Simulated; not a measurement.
# Spin-resolved density of states of FeNi₃

Awaruite (FeNi₃) (space group Pm3̄m, No. 221), a = 3.545 Å. A PBE calculation by the program (a plane-wave cutoff of 420 eV and 10 × 10 × 10 k-points); the density of states was taken on 18 × 18 × 18 k-points. Moments: Ni 0.7 μB and Fe 2.9 μB, all in one direction; whether another order lies lower isn't shown here.

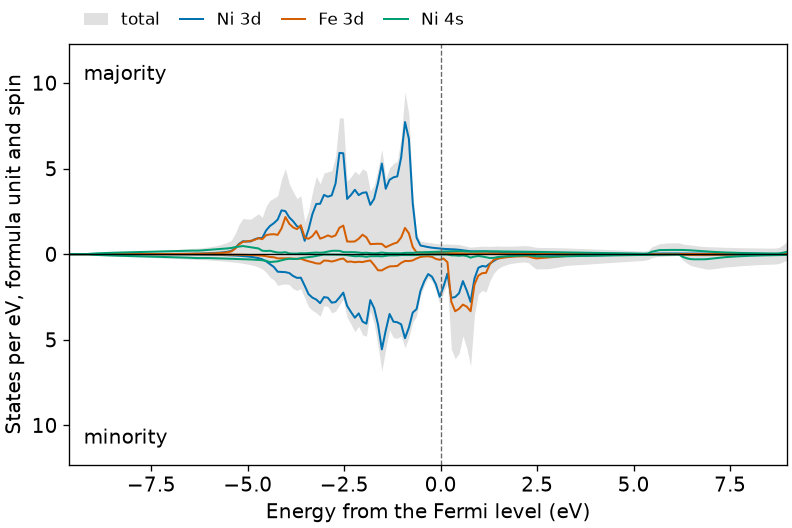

Filled majority states outnumber filled minority ones by 4.80 per formula unit: that is the net spin moment in μB. At the Fermi level the two spins have 0.60 (majority) and 2.7 (minority) states per eV and formula unit. Minority states prevail there. Averaged over filled and empty states, the Ni 3d states of the two spins are centred at −2.11 and −1.40 eV, an exchange splitting of 0.71 eV.

Cost of the run (SCF, bands and DOS, PBE, spin-polarised, FeNi3, 4 atoms, k-mesh 10×10×10, cutoff 420 eV, dense mesh 18×18×18): 37 s of wall time on 2 threads of Arm Neoverse V1, shared host.
